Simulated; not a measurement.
# Formation energy of V_F in Rb₂SiF₆

An F vacancy (V_F) in Rb₂SiF₆ (Fm3̄m), in a supercell of 72 atoms. The total energies were computed with LDA, at geometries from PBEsol. Formation energies are given with chemical potentials of the pure elements. For F this is the F-rich limit, where the defect costs the most; other conditions shift all charge states alike. The solid line is the lowest formation energy, dotted lines continue each charge state, and the slope is the charge.

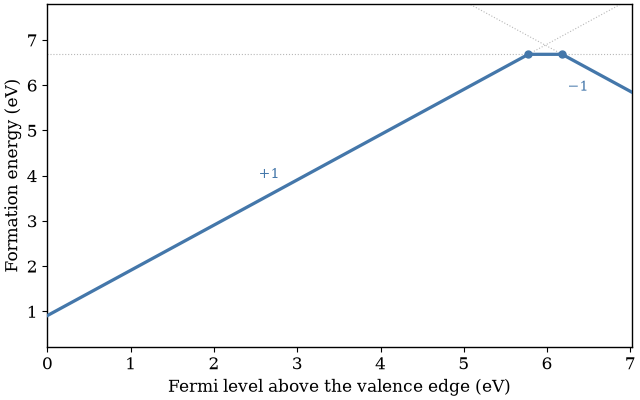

**Which charge state is the lowest with the Fermi level 1.4 eV above the valence edge, and what does the defect cost there?** +1, at 2.31 eV.

**Where is the level ε(+1/0)?** 5.78 eV above the valence edge, which is 1.24 eV below the conduction edge.

**Does it act as a donor or an acceptor when the Fermi level is in the middle of the gap?** As a donor: it is positively charged.

Charge states from +1 to −1 were run. The corrections for finite cell size reach 0.42 eV. The gap of 7.01 eV is that of LDA, which is as a rule too small; with a hybrid functional levels can move by an eV or more too. Whether Rb₂SiF₆ takes this structure at room conditions isn't tested here.

Measured cost of this study's runs, whether or not they are used above, all on 4 threads of Intel Xeon Platinum 8488C (Sapphire Rapids), shared host:

| run | level | formula | atoms | charge | k-mesh | cutoff | wall time |
| --- | --- | --- | --- | --- | --- | --- | --- |
| SCF | LDA | Rb16Si8F47 | 71 | -1 | 1×1×1 | 420 eV | 30 s |
| SCF | LDA, spin-polarised | Rb16Si8F47 | 71 | 0 | 1×1×1 | 420 eV | 63 s |
| SCF | LDA | Rb16Si8F47 | 71 | +1 | 1×1×1 | 420 eV | 23 s |
| SCF and bands | LDA | Rb2SiF6 | 9 | 0 | 2×2×2 | 420 eV | 6.3 s |
| place-levels (post-processing) | LDA | Rb16Si8F47 | 71 | 0 | – | – | 0.42 s |

Each time is that of one step. Some steps read the files of earlier runs, which need not all be listed here.
